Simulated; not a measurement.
## Band gap of Ta2O5 (Pmmm) from density functionals to GW

Aim: the gap of Ta2O5 (Pmmm) at several levels of theory on one structure, with the time that each takes.

Calculated with an electronic-structure code; density functionals, hybrids and G0W0, plane waves, PAW.

## 1. Starting point

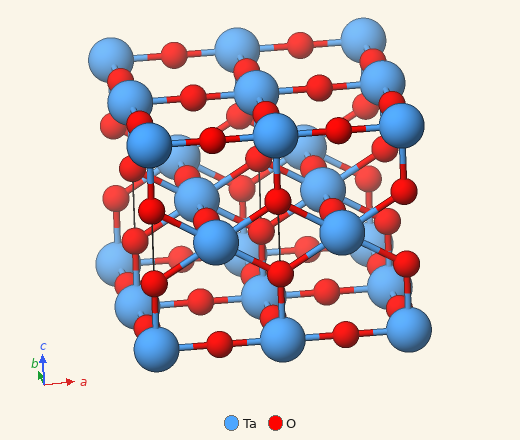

The cell as given, slightly off an axis (tantalum blue, oxygen red). 2×2×1 cells are drawn. Some periodic images of atoms are drawn too.

Geometry: measured cell, ions relaxed with PBE. The runs that relaxed it are not among those shown. Spin-orbit coupling is left out unless a step names it.

The logs state that the PAW files were generated under PBE.

## 2. PBE on the 6×6×4 mesh

Levels along a band path and on the mesh show where this functional puts the band edges.

This step: DFT, PBE, plane waves, PAW; PAW set soft_1.

File input.yaml:

```yaml
crystal:
  lattice:
    - [3.677, 0.0, 0.0]
    - [0.0, 3.897, 0.0]
    - [0.0, 0.0, 6.217]
  atoms:
    - { symbol: Ta, position: [0.5, 0.0, 0.5] }
    - { symbol: Ta, position: [0.0, 0.0, 0.0] }
    - { symbol: O, position: [0.0, 0.0, 0.3220028454] }
    - { symbol: O, position: [0.0, 0.0, 0.6779971546] }
    - { symbol: O, position: [0.5, 0.5, 0.5] }
    - { symbol: O, position: [0.5, 0.0, 0.0] }
    - { symbol: O, position: [0.0, 0.5, 0.0] }
kpoints:
  mp_grid: { grid: [6, 6, 4] }
  band_path:
    path:
      - [[0.0, 0.0, 0.0], [0.5, 0.0, 0.0], [0.5, 0.5, 0.0], [0.0, 0.5, 0.0], [0.0, 0.0, 0.0], [0.0, 0.0, 0.5], [0.5, 0.0, 0.5], [0.5, 0.5, 0.5], [0.0, 0.5, 0.5], [0.0, 0.0, 0.5]]
      - [[0.5, 0.0, 0.0], [0.5, 0.0, 0.5]]
      - [[0.0, 0.5, 0.0], [0.0, 0.5, 0.5]]
      - [[0.5, 0.5, 0.0], [0.5, 0.5, 0.5]]
    npoints: 10
hamiltonian:
  xc: pbe
  pseudopotentials: { kind: paw, paw: { folder: soft_1 } }
scf:
  occupations: { method: fermi_dirac, width: 0.02 }
  n_extra_bands: 6
output:
  eigenvalues: true
  write_density: true
  write_potential: true
  elf: true
  volumetric_format: npy
```

The run is started by

```bash
> dft run input.yaml --threads 4 --pin off --max-ram 138240MiB --backend cuda --events-out ev --progress --plain --runs-dir out --devices 1 --max-vram 26GiB
```

Numbers of over 12 decimals in the logs are rounded to 6 here.

Log:

```text
scf.n_extra_bands = 6 over 28 filled bands (N_el = 56.0): the run solves 34 bands
GPUs: using 1 of 1 available (devices: 1).
Engine: dft, x86_64-unknown-linux-gnu
Pseudopotentials: kind: paw
Pseudopotential: Ta, paw, valence charge 13, recommended cutoff 420 eV (normal), soft_1/Ta.paw
Pseudopotential: O, paw, valence charge 6, recommended cutoff 420 eV (normal), soft_1/O.paw
Functional definition: PBE
  parameter kappa = 0.804
  parameter beta = 0.066725
  exchange = pbe_x(kappa = kappa, mu = beta*pi^2/3)
  correlation = pbe_c(beta = beta)
device memory: the entry about to start is reckoned to put 2.5 GiB on a device that reports 54.3 GiB free (of which the cap on the GPU budget leaves the run 26.0 GiB)
GPU FFT provider: cuFFT
GPU libraries: cuBLAS 13.8.2, cuFFT 12.4.0, cuSOLVER 12.3.4
Crystal: 7 atoms, lattice volume = 89.085 Å³
Basis set: ecut = 420 eV, 1749 PW (Γ)
Bands: 34, of which v1, the nominal top of the filled ones, is band 28 counted from 1 (27 counted from 0)
Symmetry: 8 space group operations
Space group: Pmmm (ITA 47), of the structure as read, at distance tolerance 4.5e-5 Å
k-points: 48 of 144
Non-local potential: Ta, projectors of the file, l = 0: 3, l = 1: 2, l = 2: 2, l = 3: 1
Non-local potential: O, projectors of the file, l = 0: 2, l = 1: 2, l = 2: 1
PAW form: soft (Blöchl's): semilocal exchange-correlation on the pseudo side does not see the compensation charge
PAW one-centre angular grid: Ta, 590 points (default); XC on 64 Gauss nodes
PAW one-centre angular grid: O, 110 points (default); XC on 64 Gauss nodes
Initial density: superposition of atomic densities (chi_scale 0.1, normalization cell, long waves kept (reshape's long-wave potential 0.02 eV rms))
Initial wavefunctions: pseudopotential atomic-orbital guess
GPU buffer pool allocated for 30375 grid points (all kernels)
GPU transforms: local potential and band sums: pruned to the plane-wave sphere, on 25×27×45
Functional: x = pbe(κ = 0.804, μ = 0.219515), c = pbe(β = 0.066725)
SCF iter   1: F=—  HF=-22710.209896 eV  |F-HF|=—  |Δ(HF+E_count)|=         —  Δρ=8.35e-2  dr2=6.43e0  ethr=3.10e-3  ⟨swp⟩=6.0  Hψ=6079  notcnv=0
preconditioner: auto → Resta (q_TF=auto, 2.525 Å⁻¹)  ε∞=6.0  [insulator: Δε(μ)=2.793 eV  Ē_g=11.183 eV  σ=0.020 eV  W_gap=1.00  n_scr=20 (ndim 8)  ℏωp=24.9 eV  f_vac=0.012  D(μ)=0.00/eV (n_scr^D=0)  ε∞_Penn≈6.0]
SCF iter   2: F=—  HF=-22708.998632 eV  |F-HF|=—  |Δ(HF+E_count)|=    1.21e0  Δρ=4.09e-2  dr2=1.07e0  ethr=3.10e-3  ⟨swp⟩=2.1  Hψ=3187  notcnv=0  defer=72
SCF iter   3: F=—  HF=-22708.840965 eV  |F-HF|=—  |Δ(HF+E_count)|=   1.58e-1  Δρ=1.95e-2  dr2=3.60e-1  ethr=1.91e-3  ⟨swp⟩=2.2  Hψ=2276  notcnv=0  defer=24
SCF iter   4: F=—  HF=-22708.800897 eV  |F-HF|=—  |Δ(HF+E_count)|=   4.01e-2  Δρ=6.19e-3  dr2=3.40e-2  ethr=6.43e-4  ⟨swp⟩=2.2  Hψ=2855  notcnv=0  defer=24
SCF iter   5: F=—  HF=-22708.801989 eV  |F-HF|=—  |Δ(HF+E_count)|=   1.09e-3  Δρ=3.13e-3  dr2=7.11e-3  ethr=6.08e-5  ⟨swp⟩=2.1  Hψ=3050  notcnv=0  defer=24
SCF iter   6: F=—  HF=-22708.804605 eV  |F-HF|=—  |Δ(HF+E_count)|=   2.62e-3  Δρ=8.25e-4  dr2=7.85e-4  ethr=1.27e-5  ⟨swp⟩=2.0  Hψ=2743  notcnv=0  defer=24
SCF iter   7: F=—  HF=-22708.805482 eV  |F-HF|=—  |Δ(HF+E_count)|=   8.77e-4  Δρ=7.38e-4  dr2=3.99e-4  ethr=1.40e-6  ⟨swp⟩=2.0  Hψ=2528  notcnv=0  defer=24
SCF iter   8: F=—  HF=-22708.805432 eV  |F-HF|=—  |Δ(HF+E_count)|=   5.01e-5  Δρ=1.28e-4  dr2=1.47e-5  ethr=7.12e-7  ⟨swp⟩=2.0  Hψ=2465  notcnv=0  defer=24
SCF iter   9: F=—  HF=-22708.805451 eV  |F-HF|=—  |Δ(HF+E_count)|=   1.89e-5  Δρ=4.08e-5  dr2=1.83e-6  ethr=2.63e-8  ⟨swp⟩=2.0  Hψ=2537  notcnv=0  defer=24
SCF iter  10: F=—  HF=-22708.805452 eV  |F-HF|=—  |Δ(HF+E_count)|=   1.81e-6  Δρ=3.47e-5  dr2=8.75e-7  ethr=3.26e-9  ⟨swp⟩=2.0  Hψ=2496  notcnv=0  defer=24
SCF iter  11: F=-22708.805452 eV  HF=-22708.805452 eV  |F-HF|=1.42e-8  |Δ(HF+E_count)|=   8.85e-8  Δρ=9.59e-6  dr2=7.12e-8  ethr=1.79e-10  ⟨swp⟩=3.9  Hψ=4671  notcnv=0
SCF 1 converged in 11 iterations: F = -22708.805452 eV  dr2 = 7.12e-8
[...]
device memory: the entry about to start is reckoned to put 4.6 GiB on a device that reports 54.3 GiB free (of which the cap on the GPU budget leaves the run 26.0 GiB)
NSCF: frozen V_eff on 124 k-points, pencils in batches of 32, up to order 152
SCF converged after 11 iterations
Free energy (F): -22708.805452 eV
Harris-Foulkes:  -22708.805452 eV  (|F-HF|=1.42e-8)
Internal energy: -22708.805447 eV  (E = F + TS)
E sigma→0 (E₀):  -22708.805450 eV
Entropy (-TS):   -0.000005 eV (-0.001 meV/atom)
Fermi energy:    9.296115 eV
--- Per-component energies (eV) ---
  E_band       = -478.509468
  E_kinetic    = 1617.429001
  E_local      = -3723.512935  (includes V_loc(G=0)·N_el)
  E_nonlocal   = 244.846325
  E_hartree    = 1362.704625
  E_xc         = -995.939849
  E_vxc        = -917.863054  (∫ρ·V_xc dr)
  E_paw        = -17424.867559  (= ΣΔE_a)
  E_vpaw       = -424.823195  (= ΣTr[D̂ρ^β])
  E_aug_tail   = 0.004040  (compensation charges beyond the density's cutoff)
  E_ewald      = -3789.469097
  E_smearing   = -0.000005  (= −TS)
  E_closure    = -0.000000  (closes the sum)
  Σ components = -22708.805452   (vs F -22708.805452, Δ=0.00e0)
--- Band table (eV; the first three rows and the last of 48) ---
  k-point 0: bands = [... 24 lower, 7.6114, 8.2794, 8.2802, 8.4760, 9.6025, 10.0092, 10.3854, 11.3749, ... 2 higher]
  k-point 1: bands = [... 24 lower, 7.1248, 7.9662, 8.2671, 8.4740, 10.0177, 10.0386, 10.5188, 11.5411, ... 2 higher]
  k-point 2: bands = [... 24 lower, 7.0762, 7.8621, 8.2559, 8.4719, 10.0264, 10.4768, 10.6735, 11.5269, ... 2 higher]
  k-point 47: bands = [... 24 lower, 5.9921, 6.6601, 8.2273, 9.1301, 10.1156, 12.3992, 12.5600, 13.4083, ... 2 higher]
```

It took 14 s on 1 × NVIDIA H100 80GB HBM3 (shared by 3 runs) with 4 threads of AMD EPYC 7R13 (Zen 3), shared host; peak memory 0.95 GiB; 5.4 s of CPU time.

Reading the cycles: dr2 is the Hartree energy of the density residual (eV), the measure of convergence; HF is the Harris–Foulkes estimate of the energy, which meets the free energy F at convergence.

Numbers from this step:

```
filled bands         : 28
gap                  : 0.3116 eV
valence top at       : R
conduction bottom at : X
least direct gap     : 0.4340 eV
```

Over mesh and path the gap is 0.312 eV, from k = (0.500, 0.500, 0.500) to k = (0.500, 0.000, 0.000). The least direct gap found is 0.434 eV, at k = (0.500, 0.500, 0.000).

## 3. PBE+SOC on the 6×6×4 mesh

This run has two-component orbitals with spin-orbit coupling.

This step: DFT, PBE with spin-orbit coupling, plane waves, PAW; PAW set soft_1.

File input.yaml:

```yaml
crystal:
  lattice:
    - [3.677, 0.0, 0.0]
    - [0.0, 3.897, 0.0]
    - [0.0, 0.0, 6.217]
  atoms:
    - { symbol: Ta, position: [0.5, 0.0, 0.5] }
    - { symbol: Ta, position: [0.0, 0.0, 0.0] }
    - { symbol: O, position: [0.0, 0.0, 0.3220028454] }
    - { symbol: O, position: [0.0, 0.0, 0.6779971546] }
    - { symbol: O, position: [0.5, 0.5, 0.5] }
    - { symbol: O, position: [0.5, 0.0, 0.0] }
    - { symbol: O, position: [0.0, 0.5, 0.0] }
kpoints:
  mp_grid: { grid: [6, 6, 4] }
  band_path:
    path:
      - [0.0, 0.0, 0.0]
      - [0.5, 0.0, 0.0]
      - [0.5, 0.5, 0.0]
      - [0.0, 0.5, 0.0]
      - [0.0, 0.0, 0.5]
      - [0.5, 0.0, 0.5]
      - [0.5, 0.5, 0.5]
      - [0.0, 0.5, 0.5]
    npoints: 1
hamiltonian:
  xc: pbe
  pseudopotentials: { kind: paw_fr, paw: { folder: soft_1 } }
scf:
  occupations: { method: fermi_dirac, width: 0.02 }
  n_extra_bands: 12
magnetization:
  noncollinear: true
  spin_orbit: true
output:
  eigenvalues: true
```

Log:

```text
[...]
GPUs: using 1 of 1 available (devices: 1).
[...]
non-collinear run that drives no moment, with spin-orbit: no starting moment large enough to seed its density (crystal.atoms[].spin), no starting occupations that ask for one, no magnetisation constraint and no magnetic field, so the semilocal B_xc is pinned to zero
[...]
GPU FFT provider: cuFFT
GPU libraries: cuBLAS 13.8.2, cuFFT 12.4.0, cuSOLVER 12.3.4
Crystal: 7 atoms, lattice volume = 89.085 Å³
Basis set: ecut = 420 eV, 1749 PW (Γ)
Bands: 68, of which v1, the nominal top of the filled ones, is band 56 counted from 1 (55 counted from 0)
Symmetry: 8 space group operations + 8 with time reversal
[...]
k-points: 48 of 144
Projection manifold: j_resolved (fully-relativistic pseudo-atomic orbitals)
[...]
GPU buffer pool allocated for 30375 grid points (all kernels)
[...]
site 2: m = (+0.0000, +0.0000, +0.0000) μB, |m| = 0.0000 μB  (R = 0.83 Å)
  site 3: m = (+0.0000, +0.0000, +0.0000) μB, |m| = 0.0000 μB  (R = 0.83 Å)
  site 4: m = (+0.0000, +0.0000, +0.0000) μB, |m| = 0.0000 μB  (R = 0.80 Å)
  site 5: m = (+0.0000, +0.0000, +0.0000) μB, |m| = 0.0000 μB  (R = 0.76 Å)
  site 6: m = (+0.0000, +0.0000, +0.0000) μB, |m| = 0.0000 μB  (R = 0.80 Å)
Free energy (F): -22753.931850 eV
[...]
Internal energy: -22753.931796 eV  (E = F + TS)
E sigma→0 (E₀):  -22753.931823 eV
Entropy (-TS):   -0.000054 eV (-0.008 meV/atom)
Fermi energy:    9.232490 eV
[...]
--- Band table (eV; the first three rows and the last of 48) ---
  k-point 0: bands = [... 52 lower, 8.3450, 8.3450, 8.4988, 8.4988, 9.5677, 9.5677, 9.9678, 9.9678, ... 8 higher]
  k-point 1: bands = [... 52 lower, 8.2871, 8.2871, 8.4959, 8.4959, 9.9427, 9.9427, 10.0284, 10.0284, ... 8 higher]
  k-point 2: bands = [... 52 lower, 8.2744, 8.2744, 8.4933, 8.4933, 9.9970, 9.9970, 10.3750, 10.3750, ... 8 higher]
  k-point 47: bands = [... 52 lower, 8.2227, 8.2227, 9.1229, 9.1229, 10.0913, 10.0913, 12.3929, 12.3929, ... 8 higher]
[key lines of the parts left out:]
SCF converged after 12 iterations
Magnetization: |M| = 0.0000 μB,  M = (+0.0000, +0.0000, +0.0000) μB
```

Elapsed: 12 s, on 1 × NVIDIA H100 80GB HBM3 (shared by 3 runs) with 4 threads; peak memory 0.95 GiB; 14 s of CPU time.

This step gave:

```
gap                  : 0.1920 eV
valence top at       : R
conduction bottom at : X
least direct gap     : 0.4370 eV
```

Over mesh and listed points the gap is 0.192 eV, from k = (0.500, 0.500, 0.500) to k = (0.500, 0.000, 0.000). The least direct gap found is 0.437 eV, at k = (0.500, 0.500, 0.000). PBE+SOC against PBE: 0.192 − 0.312 = −0.120 eV, with the same mesh, set of files (read in its fully relativistic form for the spin-orbit run) and cutoff, and both edges at the same k points. The spin-orbit run sees mesh and listed points alone, so its gap is an upper bound: the coupling can move an edge off these points, and the change over the zone, its sign included where it is small, is not known.

## 4. HSE06 on the 4×4×2 mesh

HSE06 mixes in a quarter of exact exchange at short range.

This step: DFT, HSE06, plane waves, PAW; PAW set soft_1.

input.yaml, the sections that differ from step 3:

```yaml
kpoints:
  mp_grid: { grid: [4, 4, 2] }
  band_path:
    path:
      - [0.0, 0.0, 0.0]
      - [0.5, 0.0, 0.0]
      - [0.5, 0.5, 0.0]
      - [0.0, 0.5, 0.0]
      - [0.0, 0.0, 0.5]
      - [0.5, 0.0, 0.5]
      - [0.5, 0.5, 0.5]
      - [0.0, 0.5, 0.5]
    npoints: 1
hamiltonian:
  xc: hse06
  pseudopotentials: { kind: paw, paw: { folder: soft_1 } }
scf:
  occupations: { method: fixed }
  n_extra_bands: 6
# crystal, output: as in step 3
# magnetization: removed
```

Log:

```text
[...]
GPUs: using 1 of 1 available (devices: 1).
[...]
davidson cushion auto → on  (no smearing: the cushion is to keep the highest requested band from converging to the state above it; pin scf.eigensolver.cushion to override)
[...]
GPU FFT provider: cuFFT
GPU libraries: cuBLAS 13.8.2, cuFFT 12.4.0, cuSOLVER 12.3.4
Crystal: 7 atoms, lattice volume = 89.085 Å³
Basis set: ecut = 420 eV, 1749 PW (Γ)
[...]
Fermi energy:    8.135345 eV
[...]
--- Band table (eV; the first three rows and the last of 18) ---
  k-point 0: bands = [... 24 lower, 6.5532, 7.2167, 7.2940, 7.4343, 9.9581, 10.2362, 10.6343, 11.8115, ... 2 higher]
  k-point 1: bands = [... 24 lower, 5.8043, 6.8847, 7.1985, 7.4295, 10.2549, 10.8675, 10.8910, 11.9252, ... 2 higher]
  k-point 2: bands = [... 24 lower, 5.8446, 6.5299, 6.7521, 7.1602, 10.1228, 11.8430, 11.8920, 12.0537, ... 2 higher]
  k-point 17: bands = [... 24 lower, 4.8426, 5.4405, 7.1950, 8.1353, 10.5533, 12.7234, 13.0655, 13.9525, ... 2 higher]
[key lines of the parts left out:]
Free energy (F): -22708.763565 eV
```

It took 13 s on 1 × NVIDIA H100 80GB HBM3 (shared by 3 runs) with 4 threads; peak memory 1.2 GiB.

This step gave:

```yaml
gap: 1.483 eV
valence_top_at: R
conduction_bottom_at: X
least_direct_gap: 1.825 eV
exact_exchange_fraction: 0.25
```

Over mesh and listed points the gap is 1.483 eV, from k = (0.500, 0.500, 0.500) to k = (0.500, 0.000, 0.000). The least direct gap found is 1.825 eV, at k = (0.500, 0.500, 0.000). HSE06 against PBE: 1.483 − 0.312 = +1.171 eV. The runs also differ in mesh (6×6×4 and 4×4×2), so how much of this comes from the functional alone is not known. The program's warnings for this run: metallic iterate.

## 5. HSE06+SOC on the 4×4×2 mesh

This step: DFT, HSE06 with spin-orbit coupling, plane waves, PAW; PAW set soft_1.

input.yaml: that of step 4 with these lines changed.

```diff
@@ -28,6 +28,9 @@
   xc: hse06
-  pseudopotentials: { kind: paw, paw: { folder: soft_1 } }
+  pseudopotentials: { kind: paw_fr, paw: { folder: soft_1 } }
 scf:
-  occupations: { method: fixed }
-  n_extra_bands: 6
+  occupations: { method: fermi_dirac, width: 0.02 }
+  n_extra_bands: 12
+magnetization:
+  noncollinear: true
+  spin_orbit: true
 output:
```

Log:

```text
[...]
GPUs: using 1 of 1 available (devices: 1).
[...]
GPU FFT provider: cuFFT
GPU libraries: cuBLAS 13.8.2, cuFFT 12.4.0, cuSOLVER 12.3.4
Crystal: 7 atoms, lattice volume = 89.085 Å³
Basis set: ecut = 420 eV, 1749 PW (Γ)
Bands: 68, of which v1, the nominal top of the filled ones, is band 56 counted from 1 (55 counted from 0)
Symmetry: 8 space group operations + 8 with time reversal
[...]
--- Band table (eV; the first three rows and the last of 18) ---
  k-point 0: bands = [... 52 lower, 7.3331, 7.3331, 7.4665, 7.4665, 9.9111, 9.9111, 10.2029, 10.2029, ... 8 higher]
  k-point 1: bands = [... 52 lower, 7.2141, 7.2141, 7.4609, 7.4609, 10.2251, 10.2251, 10.7009, 10.7009, ... 8 higher]
  k-point 2: bands = [... 52 lower, 6.8130, 6.8130, 7.1619, 7.1619, 10.1138, 10.1138, 11.7744, 11.7744, ... 8 higher]
  k-point 17: bands = [... 52 lower, 7.1911, 7.1911, 8.1310, 8.1310, 10.5277, 10.5277, 12.7474, 12.7474, ... 8 higher]
[key lines of the parts left out:]
Magnetization: |M| = 0.0000 μB,  M = (+0.0000, +0.0000, +0.0000) μB
Free energy (F): -22718.772349 eV
Fermi energy:    8.845023 eV
```

Elapsed: 54 s, on 1 × NVIDIA H100 80GB HBM3 (shared by 3 runs) with 4 threads; peak memory 1.8 GiB.

This step gave:

- gap: 1.415 eV
- valence top at: R
- conduction bottom at: X
- least direct gap: 1.824 eV
- exact-exchange fraction: 0.25

Over mesh and listed points the gap is 1.415 eV, from k = (0.500, 0.500, 0.500) to k = (0.500, 0.000, 0.000). The least direct gap found is 1.824 eV, at k = (0.500, 0.500, 0.000). HSE06+SOC against HSE06: 1.415 − 1.483 = −0.068 eV, with the same mesh, set of files (read in its fully relativistic form for the spin-orbit run) and cutoff, and both edges at the same k points. The spin-orbit run sees mesh and listed points alone, so its gap is an upper bound: the coupling can move an edge off these points, and the change over the zone, its sign included where it is small, is not known.

## 6. G0W0@PBE, 6×6×4 mesh, 897 empty bands, screening to 270 eV, hard PAW files

G0W0 replaces the xc potential by a self-energy built once from the orbitals of the start. Levels are corrected in the window of bands that the input names, at points of the mesh.

This step: G0W0 on PBE, plane waves, PAW.

File input.yaml:

```yaml
crystal:
  lattice:
    - [3.677, 0.0, 0.0]
    - [0.0, 3.897, 0.0]
    - [0.0, 0.0, 6.217]
  atoms:
    - { symbol: Ta, position: [0.5, 0.0, 0.5] }
    - { symbol: Ta, position: [0.0, 0.0, 0.0] }
    - { symbol: O, position: [0.0, 0.0, 0.3220028454] }
    - { symbol: O, position: [0.0, 0.0, 0.6779971546] }
    - { symbol: O, position: [0.5, 0.5, 0.5] }
    - { symbol: O, position: [0.5, 0.0, 0.0] }
    - { symbol: O, position: [0.0, 0.5, 0.0] }
kpoints:
  mp_grid: { grid: [6, 6, 4] }
hamiltonian:
  xc: pbe
  pseudopotentials: { kind: paw, source: dft }
scf:
  occupations: { method: fixed }
gw:
  n_empty_bands: 897
  ecut_chi: 270.0
  qp_bands: [v2, c2]
  qp_kpoints: band_edges
  screening: { model: contour_deformation }
```

Log:

```text
GPUs: using 1 of 1 available (devices: 1).
[...]
GPU FFT provider: cuFFT
GPU libraries: cuBLAS 13.8.2, cuFFT 12.4.0, cuSOLVER 12.3.4
Crystal: 7 atoms, lattice volume = 89.085 Å³
Basis set: ecut = 930 eV, 5767 PW (Γ)
Bands: 51, of which v1, the nominal top of the filled ones, is band 42 counted from 1 (41 counted from 0)
Symmetry: 8 space group operations
[...]
k-points: 48 of 144
[...]
3    44     12.5867   -14.5151    -4.8798   -19.7698  0.7495    12.9670    12.9616  root
[...]
47    41      9.9533   -26.0527     4.4341   -20.9340  0.7006     9.2548     9.2686  root
    47    42     10.8536   -26.5140     4.5163   -21.2548  0.7063    10.0892    10.1106  root
    47    43     11.8645   -12.7723    -5.9386   -19.0780  0.7266    12.2379    12.2315  root
    47    44     14.1464   -15.9265    -5.3425   -21.7964  0.7464    14.6777    14.6739  root
[key lines of the parts left out:]
SCF converged after 12 iterations
Free energy (F): -36405.457127 eV
Fermi energy:    10.853563 eV
```

Wall time 10 min (1 × NVIDIA H100 80GB HBM3 (shared by 3 runs) with 4 threads); peak memory 13 GiB.

This step gave:

- bands summed: 939
- RPA ε∞ on this mesh (eigenvalues): 5.470, 6.566, 8.061
- plane waves in the screening matrix: 879
- G0W0 gap over the corrected points: 1.357 eV
- k of the valence top: -0.5, -0.5, -0.5
- k of the conduction bottom: -0.5, 0, 0
- starting gap on the mesh: 0.3279 eV
- Z at the valence top: 0.7063
- Z at the conduction bottom: 0.7638
- least direct G0W0 gap over the corrected points: 1.558 eV

Over 27 of 48 irreducible mesh points the G0W0 gap is 1.357 eV, from k = (-0.500, -0.500, -0.500) to k = (-0.500, 0.000, 0.000). The PBE gap of this run on the mesh is 0.328 eV. The two states that bound the G0W0 gap lie that far apart at the start, so the correction of the gap is 1.357 − 0.328 = +1.029 eV.

(Part 1 of 2 ends here.)

[Paths, hosts, dates, memory and timing lines, banners, echoed tables and standing remarks are left out of the program output.]

[Logs are printed without paths, hosts, clocks, repeated set-up lines and the standing remarks that a program may print on its own settings, such as how far it seeks lower states.]

[Runs of the session that timed out or met a known fault of the program may be left out.]

[Cells called generated may have been cut or substituted from an entry of the Crystallography Open Database or the Materials Project.]

[Hosts, paths, dates, database ids (printed as entryN), source tags and the programs' standing remarks are cut or masked in the printed files.]

[Where an RPA ε∞ is given, it is that of the G0W0 mesh and is not shown converged in it. Names of k-points follow the symmetry that the program found, which can be lower than the space group named. Band edges on a path are those of the sampled points; other points can move an edge, and change direct to indirect where valleys lie close.]

[Hybrid gaps are those of their k-mesh and are not shown converged in it.]
